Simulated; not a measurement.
# Structure of SnO₂

SnO₂ (space group P6₃/mmc, No. 194), with a = 3.191 Å and c = 12.585 Å. This is the relaxed structure, by PBEsol.

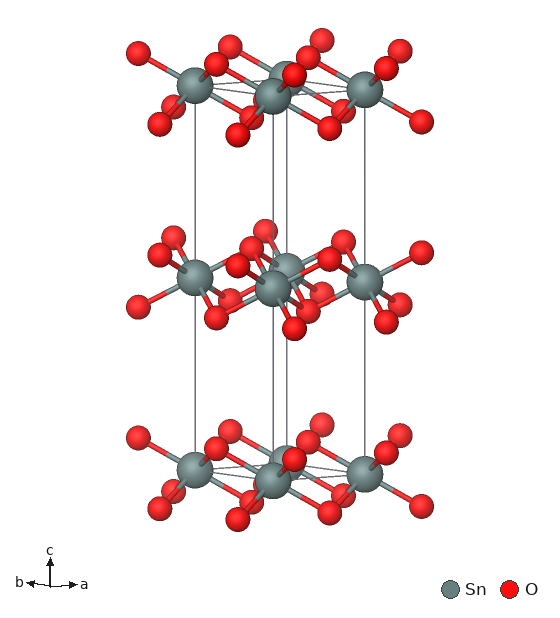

The frame is the conventional cell. Atoms beyond the cell are drawn where they complete the neighbours of those inside.

**By how many O atoms is Sn surrounded, and in which shape?** Six O, at the corners of a distorted octahedron, 2.10 Å away.

**And seen from O: to which atoms is it bound?** To three Sn.

**Which formula do these two numbers give?** Each Sn has 6 bonds to O and each O has 3 to Sn, so there are 6/3 = 2 O for each Sn: SnO₂.

SnO₂ normally takes another structure (P4₂/mnm).

Measured cost: 20 s on 4 threads of Arm Neoverse V1, shared host (cell relaxation, PBEsol, SnO2, 6 atoms, k-mesh 9×9×2, cutoff 600 eV).
